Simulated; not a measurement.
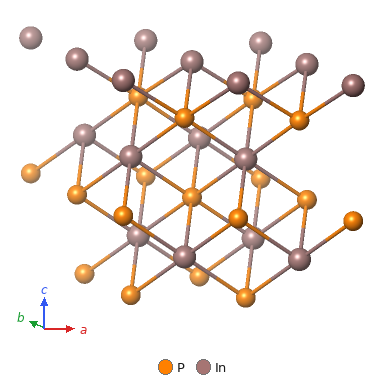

System: Cl on a slab of content InP. The picture shows the clean slab (repeated in the plane, vacuum cut away).

The given structure:
```yaml
crystal:
  lattice:
    - [3.86020, 0.00000, 0.00000]
    - [-1.93010, 3.34300, 0.00000]
    - [0.00000, 0.00000, 24.87960]
  atoms:
    - { symbol: P, position: [0.33333, 0.66667, 0.34165] }
    - { symbol: In, position: [0.66667, 0.33333, 0.40499] }
    - { symbol: P, position: [0.00000, 0.00000, 0.46833] }
    - { symbol: In, position: [0.33333, 0.66667, 0.53146] }
    - { symbol: P, position: [0.66667, 0.33333, 0.59525] }
    - { symbol: In, position: [0.00000, 0.00000, 0.65389] }
```

Input of one of the runs behind the figure:
```
crystal:
  lattice:
    - [3.8601906163, 0.0, 0.0]
    - [-1.9300953081, 3.3430231371, 0.0]
    - [0.0, 0.0, 26.8795810997]
  atoms:
    - { symbol: P, position: [0.3333333333, 0.6666666667, 0.3162251662] }
    - { symbol: In, position: [0.6666666667, 0.3333333333, 0.3748539154] }
    - { symbol: P, position: [0.0, 0.0, 0.4334826646] }
    - { symbol: In, position: [0.3333333333, 0.6666666667, 0.4919135446] }
    - { symbol: P, position: [0.6666666667, 0.3333333333, 0.5509594513] }
    - { symbol: In, position: [0.0, 0.0, 0.6052377949] }
    - { symbol: Cl, position: [0.3333333333, 0.6666666667, 0.6424407557] }
basis:
  ecutwfc: 420
kpoints:
  mp_grid: { grid: [9, 9, 1] }
hamiltonian:
  xc: pbesol
scf:
  occupations: { method: gaussian, width: 0.1 }
output:
  forces: true
  eigenvalues: true
  write_density: true
  write_potential: true
  elf: true
  volumetric_format: npy
relax:
  adjacent_minimum: "off"
  f_tol: 0.03
  max_steps: 70
  constraints: [{ sites: [0, 1, 2] }]
efield:
  axis: 3
  dipole_correction: true
  ramp_width: 0.04
```

Launched with:
```bash
dft run input.yaml --threads 2 --pin off --max-ram 5120MiB --backend cpu --events-out ev --progress --plain --runs-dir out
```

Calculation: adsorption at several starting sites on a slab cut from the named crystal, one adsorbate a surface cell, the lower planes held, the adsorption energy counts from the clean slab and the free, spin-polarised adsorbate, negative where bound, plane waves with PAW datasets, Γ-centred k mesh. Level: PBEsol, no spin polarisation.

crystal formula InP; crystal space group number 225; Miller index h 1; Miller index k 1; Miller index l 1; top plane In; bottom plane P; planes 6; surface cell (1, 1); slab thickness as cut 7.88 Å; vacuum 17 Å; surface area 12.9 Å²; wave cutoff 420 eV; k mesh 9×9×1; occupations Gaussian; smearing width 0.1 eV; boundary dipole corrected; adsorbate Cl.

Sites are named by a rule of distances and placed in fractions of the cell vectors a and b; the slab's top layers relax too; key: 1 = top site at (0.00, 0.00); 2 = hollow site at (0.33, 0.67); 3 = bridge site at (0.50, 0.00).

Describe the result: the adsorption energy of each starting site.

The adsorbate slid sideways from no. 3 (by 1.1 Å). Among these starts the lowest are no. 2 and no. 3, which are equal within what the calculation resolves; no. 1 is 0.330 eV higher. In rising order: no. 2 (−3.696), no. 3 (−3.696), no. 1 (−3.366), in eV. The height over highest slab atom, in Å, is 2.301 for no. 1, 1.629 for no. 2 and 1.629 for no. 3. The lateral move, in Å, is 0.00 for no. 1, 0.00 for no. 2 and 1.11 for no. 3.

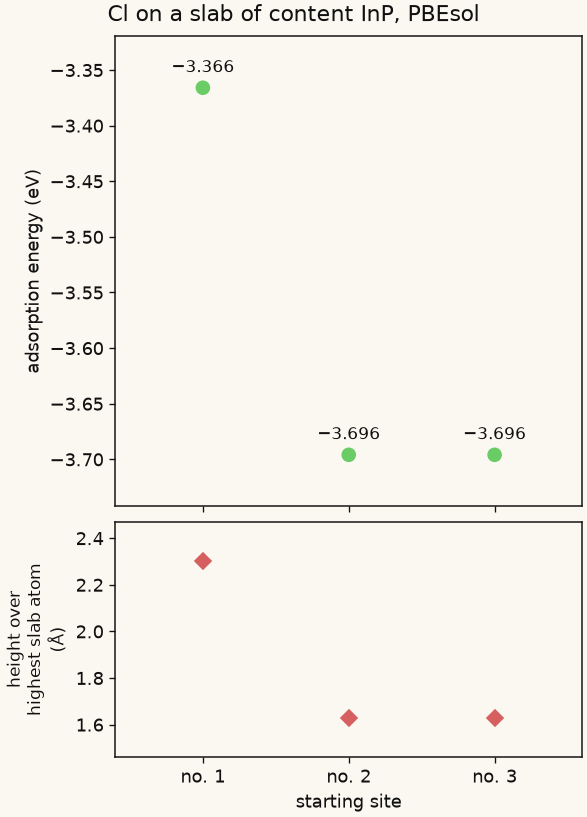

Limits of the calculation: no spin polarisation, a magnetic state may lie lower; xc potential rough in thin density.

Run times: 4 timed runs behind this (PBEsol relaxation; inputs of 6 to 7 atoms) took 45 s to 7.2 min of wall time each, on 2 threads of AMD EPYC 7571 or Arm Neoverse V1. The hosts were shared with other jobs. The program was a development build.
